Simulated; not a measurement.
**C₂H₄F₂Si: single points with varied inputs**

Aim: run C₂H₄F₂Si under a spread of inputs, and see what each costs and gives.

Method: the settings change from run to run; program: unnamed code, Gaussian basis.

## (1) The relaxed structure

The structure was relaxed beforehand with PBE0-D4 in a triple-zeta def2 set.

9 atoms, charge 0, spin multiplicity 1.

Atoms are counted from 1 here; the program's logs count them from 0.

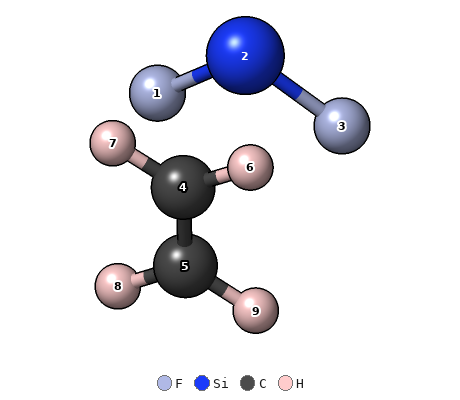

The structure; fluorine light blue, silicon blue, carbon dark grey, hydrogen pink; atoms are numbered from 1 in the order of the file.

## (2) revPBE0/aug-cc-pVDZ

This run has a point charge of 2.00 e beside it, D4 dispersion, high accuracy.

The input, in.yaml:

```yaml
crystal:
  periodic: [false, false, false]
  atoms:
    - {symbol: F, position_ang: [0.996334, 1.079865, -1.872730]}
    - {symbol: Si, position_ang: [0.833993, 1.712682, -0.398484]}
    - {symbol: F, position_ang: [2.111211, 1.055285, 0.334136]}
    - {symbol: C, position_ang: [-1.050628, -0.168779, 0.529725]}
    - {symbol: C, position_ang: [-0.226421, -1.123564, 0.106713]}
    - {symbol: H, position_ang: [-1.008771, 0.210877, 1.545109]}
    - {symbol: H, position_ang: [-1.836084, 0.227710, -0.104914]}
    - {symbol: H, position_ang: [-0.279561, -1.511775, -0.903985]}
    - {symbol: H, position_ang: [0.548426, -1.528703, 0.747430]}
basis:
  gaussian: {orbitals: aug-cc-pVDZ, point_charges: [{charge: 2.00, position_ang: [5.317, -0.028, 0.024]}]}
hamiltonian: {xc: {name: revPBE0}, dispersion: d4}
accuracy: high
output: {forces: true}
```

On the command line:

```bash
$ dft run in.yaml --threads 2 --pin off --events-out ev --progress --plain --max-ram 4352MiB
```

What it wrote:

```text
Functional definition: revPBE0
  name "revPBE0"
  cite "Zhang & Yang, Phys. Rev. Lett. 80, 890 (1998) doi:10.1103/PhysRevLett.80.890"
  cite "Adamo & Barone, J. Chem. Phys. 110, 6158 (1999) doi:10.1063/1.478522"
  cite "Perdew, Burke & Ernzerhof, Phys. Rev. Lett. 77, 3865 (1996) doi:10.1103/PhysRevLett.77.3865"
  parameter a = 0.25
  parameter kappa = 1.245
  parameter beta = 0.06672455060314922
  exchange = (1 - a)*pbe_x(kappa = kappa, mu = beta*pi^2/3) + a*exact_x
  correlation = pbe_c(beta = beta)
3125 factors; integrals over basis functions are off by at most 3.8e-9 eV
mean field evaluation 1: about -15439.9360 eV, gradient 6.4e1 eV
mean field evaluation 2: about -15408.2282 eV, gradient 1.1e2 eV
mean field evaluation 4: about -15448.5355 eV, gradient 8.7e0 eV
mean field evaluation 8: about -15448.8688 eV, gradient 1.1e0 eV
mean field evaluation 16: about -15448.8742 eV, gradient 2.2e-3 eV
mean field -15448.87415016 eV, -567.7356533955 hartree, gradient 5.5e-8 eV, S^2 0.000000; 0 other end points of the search recorded, 0 dependent functions left out
the calculation of the forces begins
reference -15448.87415734 eV, -567.7356536592 hartree; 24, 24 occupied and 131, 131 virtual orbitals, 3125 factors
Total energy: -15449.28484187 eV, -567.7507460374 hartree
Atom 0 at     0.996334     1.079865    -1.872730 Å, force     0.467573    -0.570767    -1.110477 eV/Å
Atom 1 at     0.833993     1.712682    -0.398484 Å, force    -3.119505     1.507315     0.123925 eV/Å
Atom 2 at     2.111211     1.055285     0.334136 Å, force     3.788938    -1.649813     0.916941 eV/Å
Atom 3 at    -1.050628    -0.168779     0.529725 Å, force    -0.262548     0.724748     0.184471 eV/Å
Atom 4 at    -0.226421    -1.123564     0.106713 Å, force     0.546661    -0.189242    -0.396334 eV/Å
Atom 5 at    -1.008771     0.210877     1.545109 Å, force    -0.052173     0.046620     0.269677 eV/Å
Atom 6 at    -1.836084     0.227710    -0.104914 Å, force    -0.228819     0.045484    -0.134901 eV/Å
Atom 7 at    -0.279561    -1.511775    -0.903985 Å, force    -0.084128    -0.157369    -0.214577 eV/Å
Atom 8 at     0.548426    -1.528703     0.747430 Å, force     0.120300    -0.170174     0.241459 eV/Å
Dipole moment:    -1.271360    -0.022450     0.083064 e Å
```

Run time: 14 s. Hardware: 2 threads of Arm Neoverse V2, shared host; peak memory 0.77 GiB.

Largest force 4.233 eV/Å, dipole 6.12 D.

## (3) B3LYP/cc-pVDZ

This run has unrestricted orbitals, high accuracy.

in.yaml, as its differences from that of step 2:

```diff
@@ -13,4 +13,5 @@
 basis:
-  gaussian: {orbitals: aug-cc-pVDZ, point_charges: [{charge: 2.00, position_ang: [5.317, -0.028, 0.024]}]}
-hamiltonian: {xc: {name: revPBE0}, dispersion: d4}
+  gaussian: {orbitals: cc-pVDZ}
+magnetization: {spin_polarized: true, initial_magnetization: 0}
+hamiltonian: {xc: {name: B3LYP}}
 accuracy: high
```

Same command.

What it wrote:

```text
Functional definition: B3LYP
  name "B3LYP"
  cite "Stephens, Devlin, Chabalowski & Frisch, J. Phys. Chem. 98, 11623 (1994) doi:10.1021/j100096a001"
  cite "Becke, Phys. Rev. A 38, 3098 (1988) doi:10.1103/PhysRevA.38.3098"
  cite "Lee, Yang & Parr, Phys. Rev. B 37, 785 (1988) doi:10.1103/PhysRevB.37.785"
  cite "Vosko, Wilk & Nusair, Can. J. Phys. 58, 1200 (1980) doi:10.1139/p80-159"
  parameter a0 = 0.2
  parameter ax = 0.72
  parameter ac = 0.81
  exchange = (1 - a0 - ax)*slater_x + ax*b88_x + a0*exact_x
  correlation = (1 - ac)*vwn_rpa_c + ac*lyp_c
2164 factors; integrals over basis functions are off by at most 3.5e-9 eV
mean field evaluation 1: about -15445.3736 eV, gradient 4.1e1 eV
mean field evaluation 2: about -15437.3056 eV, gradient 6.2e1 eV
mean field evaluation 4: about -15452.3408 eV, gradient 3.0e0 eV
mean field evaluation 8: about -15452.5517 eV, gradient 2.3e-1 eV
mean field evaluation 16: about -15452.5519 eV, gradient 7.2e-5 eV
mean field -15452.55189975 eV, -567.8708081998 hartree, gradient 3.2e-8 eV, S^2 0.000000; 0 other end points of the search recorded, 0 dependent functions left out
the calculation of the forces begins
reference -15452.55193931 eV, -567.8708096538 hartree; 24, 24 occupied and 70, 70 virtual orbitals, 2164 factors
Total energy: -15452.55193931 eV, -567.8708096538 hartree
Atom 0 at     0.996334     1.079865    -1.872730 Å, force     0.168951    -0.699926    -1.613440 eV/Å
Atom 1 at     0.833993     1.712682    -0.398484 Å, force    -1.464898     1.560358     0.757329 eV/Å
Atom 2 at     2.111211     1.055285     0.334136 Å, force     1.392752    -0.727108     0.808747 eV/Å
Atom 3 at    -1.050628    -0.168779     0.529725 Å, force    -0.225039     0.137820     0.114175 eV/Å
Atom 4 at    -0.226421    -1.123564     0.106713 Å, force     0.129014    -0.266815    -0.067278 eV/Å
Atom 5 at    -1.008771     0.210877     1.545109 Å, force     0.001675     0.118138     0.312619 eV/Å
Atom 6 at    -1.836084     0.227710    -0.104914 Å, force    -0.248380     0.123110    -0.186306 eV/Å
Atom 7 at    -0.279561    -1.511775    -0.903985 Å, force    -0.006198    -0.120114    -0.320620 eV/Å
Atom 8 at     0.548426    -1.528703     0.747430 Å, force     0.252123    -0.125463     0.194773 eV/Å
Dipole moment:    -0.339564    -0.146345     0.169879 e Å
```

Wall time 8.5 s (2 threads of Arm Neoverse V2, shared host); peak memory 0.54 GiB.

Largest force 2.270 eV/Å, dipole 1.95 D, ⟨S²⟩ 0.000.

## (4) RPBE/6-31++G**

Options: density fitting with cc-pVTZ-jkfit, high accuracy.

in.yaml, as its differences from that of step 3:

```diff
@@ -13,6 +13,4 @@
 basis:
-  gaussian: {orbitals: cc-pVDZ}
-magnetization: {spin_polarized: true, initial_magnetization: 0}
-hamiltonian: {xc: {name: B3LYP}}
+  gaussian: {orbitals: "6-31++G**", fitting: {mean_field: cc-pVTZ-jkfit}}
+hamiltonian: {xc: {name: RPBE}}
 accuracy: high
-output: {forces: true}
```

Same command.

What it wrote:

```text
Functional definition: RPBE
  name "RPBE"
  cite "Hammer, Hansen & Nørskov, Phys. Rev. B 59, 7413 (1999) doi:10.1103/PhysRevB.59.7413"
  cite "Perdew, Burke & Ernzerhof, Phys. Rev. Lett. 77, 3865 (1996) doi:10.1103/PhysRevLett.77.3865"
  parameter kappa = 0.804
  parameter beta = 0.06672455060314922
  exchange = rpbe_x(kappa = kappa, mu = beta*pi^2/3)
  correlation = pbe_c(beta = beta)
557 factors; integrals over basis functions are off by at most 1.5e-1 eV
mean field evaluation 1: about -15431.4478 eV, gradient 8.8e1 eV
mean field evaluation 2: about -15263.6683 eV, gradient 1.9e2 eV
mean field evaluation 4: about -15450.3621 eV, gradient 1.6e1 eV
mean field evaluation 8: about -15450.8237 eV, gradient 2.4e-1 eV
mean field evaluation 16: about -15450.8263 eV, gradient 5.6e-5 eV
mean field -15450.82627232 eV, -567.8073925617 hartree, gradient 2.3e-8 eV, S^2 0.000000; 0 other end points of the search recorded, 0 dependent functions left out
reference -15450.82627888 eV, -567.8073928026 hartree; 24, 24 occupied and 99, 99 virtual orbitals, 557 factors
Total energy: -15450.82627888 eV, -567.8073928026 hartree
```

It took 3.4 s on 2 threads of Arm Neoverse V2, shared host; peak memory 0.43 GiB.

## (5) BHLYP/def2-SVP

This run has atoms shaken by 0.15 Å, the search for lower states set to light.

The input, in.yaml:

```yaml
crystal:
  periodic: [false, false, false]
  atoms:
    - {symbol: F, position_ang: [0.903850, 1.035520, -1.821890]}
    - {symbol: Si, position_ang: [0.895788, 1.660974, -0.299843]}
    - {symbol: F, position_ang: [2.258408, 0.902519, 0.270238]}
    - {symbol: C, position_ang: [-1.120129, -0.201798, 0.555946]}
    - {symbol: C, position_ang: [-0.190536, -1.265535, 0.213731]}
    - {symbol: H, position_ang: [-1.328460, 0.269729, 1.659887]}
    - {symbol: H, position_ang: [-1.817668, 0.084852, -0.110282]}
    - {symbol: H, position_ang: [-0.409605, -1.340535, -0.938548]}
    - {symbol: H, position_ang: [0.446797, -1.613700, 0.844273]}
basis:
  gaussian: {orbitals: def2-SVP}
hamiltonian: {xc: {name: BHLYP}}
scf: {lower_state_search: light}
```

Same command.

What it wrote:

```text
Functional definition: BHLYP
  name "BHLYP"
  cite "Becke, J. Chem. Phys. 98, 1372 (1993) doi:10.1063/1.464304"
  cite "Becke, Phys. Rev. A 38, 3098 (1988) doi:10.1103/PhysRevA.38.3098"
  cite "Lee, Yang & Parr, Phys. Rev. B 37, 785 (1988) doi:10.1103/PhysRevB.37.785"
  parameter a = 0.5
  exchange = (1 - a)*b88_x + a*exact_x
  correlation = lyp_c
924 factors; integrals over basis functions are off by at most 1.1e-3 eV
mean field evaluation 1: about -15433.7164 eV, gradient 4.8e1 eV
mean field evaluation 2: about -15433.3153 eV, gradient 5.4e1 eV
mean field evaluation 4: about -15438.1892 eV, gradient 1.8e0 eV
mean field evaluation 8: about -15438.4802 eV, gradient 4.1e-1 eV
mean field evaluation 16: about -15438.4807 eV, gradient 3.4e-5 eV
mean field -15438.48066103 eV, -567.3536997149 hartree, gradient 3.6e-5 eV, S^2 0.000000; 0 other end points of the search recorded, 0 dependent functions left out
reference -15438.48082235 eV, -567.3537056433 hartree; 24, 24 occupied and 70, 70 virtual orbitals, 924 factors
Total energy: -15438.48082235 eV, -567.3537056433 hartree
```

Run time: 1.4 s. Hardware: 2 threads of Arm Neoverse V2, shared host; peak memory 0.43 GiB.

## (6) PBE0-DH/def2-SVP

This run has charge +1, multiplicity 2, atoms shaken by 0.15 Å.

The input, in.yaml:

```yaml
crystal:
  periodic: [false, false, false]
  atoms:
    - {symbol: F, position_ang: [0.846947, 1.278803, -2.026149]}
    - {symbol: Si, position_ang: [0.863976, 1.768072, -0.515764]}
    - {symbol: F, position_ang: [2.042026, 0.856821, 0.710979]}
    - {symbol: C, position_ang: [-0.935258, -0.042575, 0.625509]}
    - {symbol: C, position_ang: [-0.015144, -1.030811, 0.134670]}
    - {symbol: H, position_ang: [-1.017590, 0.187133, 1.478976]}
    - {symbol: H, position_ang: [-1.902669, 0.366071, -0.132826]}
    - {symbol: H, position_ang: [-0.146646, -1.674251, -1.258517]}
    - {symbol: H, position_ang: [0.484986, -1.379592, 0.860614]}
basis:
  gaussian: {orbitals: def2-SVP}
total_charge: 1
magnetization: {spin_polarized: true, initial_magnetization: 1}
hamiltonian: {xc: {name: PBE0-DH}}
output: {forces: true}
```

The command is unchanged.

What it wrote:

```text
Functional definition: PBE0-DH
  name "PBE0-DH"
  cite "Brémond & Adamo, J. Chem. Phys. 135, 024106 (2011) doi:10.1063/1.3604569"
  cite "Perdew, Burke & Ernzerhof, Phys. Rev. Lett. 77, 3865 (1996) doi:10.1103/PhysRevLett.77.3865"
  parameter a = 1/2
  parameter c = 1/8
  exchange = (1 - a)*pbe_x + a*exact_x
  correlation = (1 - c)*pbe_c + c*(mp2_os + mp2_ss)
922 factors; integrals over basis functions are off by at most 1.3e-3 eV
mean field evaluation 1: about -15400.0050 eV, gradient 5.4e1 eV
mean field evaluation 2: about -15400.0480 eV, gradient 5.4e1 eV
mean field evaluation 4: about -15411.4685 eV, gradient 1.8e1 eV
mean field evaluation 8: about -15412.7943 eV, gradient 6.3e-1 eV
mean field evaluation 16: about -15412.8065 eV, gradient 1.6e-2 eV
mean field evaluation 32: about -15412.8065 eV, gradient 8.1e-6 eV
mean field evaluation 64: about -15412.5770 eV, gradient 5.9e0 eV
mean field -15412.80651068 eV, -566.4101920919 hartree, gradient 8.1e-6 eV, S^2 0.802801; 4 other end points of the search recorded, 0 dependent functions left out
9 core orbitals not correlated: weight in the atoms' cores, before any rotation towards them, 1.000 or more for the frozen orbitals, at most 0.000 for the correlated occupied ones
reference -15412.80652748 eV, -566.4101927093 hartree; 15, 14 occupied and 70, 71 virtual orbitals, 922 factors
second order -24.75514746 eV of doubles, -0.00000000 eV of singles
the calculation of the forces begins
Total energy: -15415.90092091 eV, -566.5239095705 hartree
Atom 0 at     0.846947     1.278803    -2.026149 Å, force     0.345815     0.133673     0.345062 eV/Å
Atom 1 at     0.863976     1.768072    -0.515764 Å, force     2.073717    -3.548352     3.654798 eV/Å
Atom 2 at     2.042026     0.856821     0.710979 Å, force    -2.814646     2.477699    -3.553634 eV/Å
Atom 3 at    -0.935258    -0.042575     0.625509 Å, force    -0.493580    -3.330672   -18.155685 eV/Å
Atom 4 at    -0.015144    -1.030811     0.134670 Å, force    -7.428071     3.302009    -8.432920 eV/Å
Atom 5 at    -1.017590     0.187133     1.478976 Å, force    -0.717685     3.559862    13.397674 eV/Å
Atom 6 at    -1.902669     0.366071    -0.132826 Å, force     3.136672    -1.367808     2.401459 eV/Å
Atom 7 at    -0.146646    -1.674251    -1.258517 Å, force     0.712490     2.398253     4.920162 eV/Å
Atom 8 at     0.484986    -1.379592     0.860614 Å, force     5.185290    -3.624663     5.423084 eV/Å
Dipole moment:    -0.735591     0.011785    -0.024314 e Å
```

It took 12 s on 2 threads of Arm Neoverse V2, shared host; peak memory 0.43 GiB.

Largest force 18.465 eV/Å, ⟨S²⟩ 0.803.

## (7) revPBE/6-31++G**

Options: atoms shaken by 0.03 Å, a point charge of 1.00 e beside it, D4 dispersion.

The input, in.yaml:

```yaml
crystal:
  periodic: [false, false, false]
  atoms:
    - {symbol: F, position_ang: [0.966965, 1.097696, -1.857226]}
    - {symbol: Si, position_ang: [0.816805, 1.710715, -0.400259]}
    - {symbol: F, position_ang: [2.090779, 1.052240, 0.318183]}
    - {symbol: C, position_ang: [-1.073613, -0.167275, 0.575072]}
    - {symbol: C, position_ang: [-0.245330, -1.098886, 0.099062]}
    - {symbol: H, position_ang: [-1.028238, 0.178224, 1.601629]}
    - {symbol: H, position_ang: [-1.831951, 0.248717, -0.074593]}
    - {symbol: H, position_ang: [-0.259276, -1.527607, -0.883936]}
    - {symbol: H, position_ang: [0.533075, -1.545338, 0.736696]}
basis:
  gaussian: {orbitals: "6-31++G**", point_charges: [{charge: 1.00, position_ang: [5.263, 0.433, 0.646]}]}
hamiltonian: {xc: {name: revPBE}, dispersion: d4}
output: {forces: true}
```

Launched as before.

What it wrote:

```text
Functional definition: revPBE
  name "revPBE"
  cite "Zhang & Yang, Phys. Rev. Lett. 80, 890 (1998) doi:10.1103/PhysRevLett.80.890"
  cite "Perdew, Burke & Ernzerhof, Phys. Rev. Lett. 77, 3865 (1996) doi:10.1103/PhysRevLett.77.3865"
  parameter kappa = 1.245
  parameter beta = 0.06672455060314922
  exchange = pbe_x(kappa = kappa, mu = beta*pi^2/3)
  correlation = pbe_c(beta = beta)
1169 factors; their error is unknown
mean field evaluation 1: about -15433.4671 eV, gradient 8.0e1 eV
mean field evaluation 2: about -15369.9203 eV, gradient 1.6e2 eV
mean field evaluation 4: about -15447.7953 eV, gradient 1.3e1 eV
mean field evaluation 8: about -15448.3684 eV, gradient 1.5e-1 eV
mean field evaluation 16: about -15448.3053 eV, gradient 1.8e-3 eV
mean field -15448.30531152 eV, -567.7147489609 hartree, gradient 4.9e-5 eV, S^2 0.000000; 0 other end points of the search recorded, 0 dependent functions left out
the calculation of the forces begins
reference -15448.30540785 eV, -567.7147525008 hartree; 24, 24 occupied and 99, 99 virtual orbitals, 1169 factors
Total energy: -15448.85023111 eV, -567.7347743867 hartree
Atom 0 at     0.966965     1.097696    -1.857226 Å, force     0.329550    -0.938547    -2.157020 eV/Å
Atom 1 at     0.816805     1.710715    -0.400259 Å, force    -2.747020     2.122744     0.921490 eV/Å
Atom 2 at     2.090779     1.052240     0.318183 Å, force     2.738120    -1.258648     1.297380 eV/Å
Atom 3 at    -1.073613    -0.167275     0.575072 Å, force    -0.204620     0.509179    -0.245138 eV/Å
Atom 4 at    -0.245330    -1.098886     0.099062 Å, force     1.127959    -0.967062     0.783133 eV/Å
Atom 5 at    -1.028238     0.178224     1.601629 Å, force    -0.035736     0.117589     0.315083 eV/Å
Atom 6 at    -1.831951     0.248717    -0.074593 Å, force    -0.509400     0.221343    -0.088571 eV/Å
Atom 7 at    -0.259276    -1.527607    -0.883936 Å, force    -0.303446     0.018949    -0.862327 eV/Å
Atom 8 at     0.533075    -1.545338     0.736696 Å, force    -0.118227     0.114328     0.077396 eV/Å
Dipole moment:    -0.635588    -0.170195     0.099212 e Å
```

Run time: 2.1 s. Hardware: 2 threads of Arm Neoverse V2, shared host; peak memory 0.43 GiB.

Largest force 3.592 eV/Å, dipole 3.20 D.

## (8) CAM-B3LYP/6-31G*

Set apart from the defaults: atoms shaken by 0.08 Å, D4 dispersion.

The input, in.yaml:

```yaml
crystal:
  periodic: [false, false, false]
  atoms:
    - {symbol: F, position_ang: [0.986653, 0.984557, -1.944319]}
    - {symbol: Si, position_ang: [0.762998, 1.662778, -0.437863]}
    - {symbol: F, position_ang: [2.195595, 1.161636, 0.392041]}
    - {symbol: C, position_ang: [-1.040446, -0.051308, 0.318160]}
    - {symbol: C, position_ang: [-0.190269, -1.129691, -0.041095]}
    - {symbol: H, position_ang: [-1.008587, 0.212855, 1.670548]}
    - {symbol: H, position_ang: [-1.906389, 0.220345, -0.085565]}
    - {symbol: H, position_ang: [-0.108689, -1.466353, -0.904352]}
    - {symbol: H, position_ang: [0.504662, -1.430817, 0.661280]}
basis:
  gaussian: {orbitals: "6-31G*"}
hamiltonian: {xc: {name: CAM-B3LYP}, dispersion: d4}
```

The command is unchanged.

What it wrote:

```text
Functional definition: CAM-B3LYP
  name "CAM-B3LYP"
  cite "Yanai, Tew & Handy, Chem. Phys. Lett. 393, 51 (2004) doi:10.1016/j.cplett.2004.06.011"
  cite "Iikura, Tsuneda, Yanai & Hirao, J. Chem. Phys. 115, 3540 (2001) doi:10.1063/1.1383587"
  cite "Becke, Phys. Rev. A 38, 3098 (1988) doi:10.1103/PhysRevA.38.3098"
  cite "Lee, Yang & Parr, Phys. Rev. B 37, 785 (1988) doi:10.1103/PhysRevB.37.785"
  cite "Vosko, Wilk & Nusair, Can. J. Phys. 58, 1200 (1980) doi:10.1139/p80-159"
  parameter alpha = 0.19
  parameter beta = 0.46
  parameter omega = 0.33/bohr
  parameter ac = 0.81
  # Exact exchange under (alpha + beta erf(omega r))/r, Becke's under what is left of 1/r.
  exchange = (1 - alpha - beta)*b88_x + beta*b88_x_sr(omega) + alpha*exact_x + beta*exact_x_lr(omega)
  correlation = (1 - ac)*vwn5_c + ac*lyp_c
834 factors; integrals over basis functions are off by at most 9.0e-4 eV
245 factors; integrals over basis functions are off by at most 8.6e-6 eV
mean field evaluation 1: about -15441.4764 eV, gradient 5.2e1 eV
mean field evaluation 2: about -15438.8856 eV, gradient 6.9e1 eV
mean field evaluation 4: about -15446.4528 eV, gradient 1.9e0 eV
mean field evaluation 8: about -15446.6288 eV, gradient 2.2e-1 eV
mean field evaluation 16: about -15446.6289 eV, gradient 8.6e-5 eV
mean field -15446.62888635 eV, -567.6531414721 hartree, gradient 2.1e-5 eV, S^2 0.000000; 0 other end points of the search recorded, 0 dependent functions left out
reference -15446.62898944 eV, -567.6531452608 hartree; 24, 24 occupied and 63, 63 virtual orbitals, 834 factors
Total energy: -15446.78482124 eV, -567.6588719736 hartree
```

It took 1.4 s on 2 threads of Arm Neoverse V2, shared host; peak memory 0.43 GiB.

(Continued in part 2 of 2.)
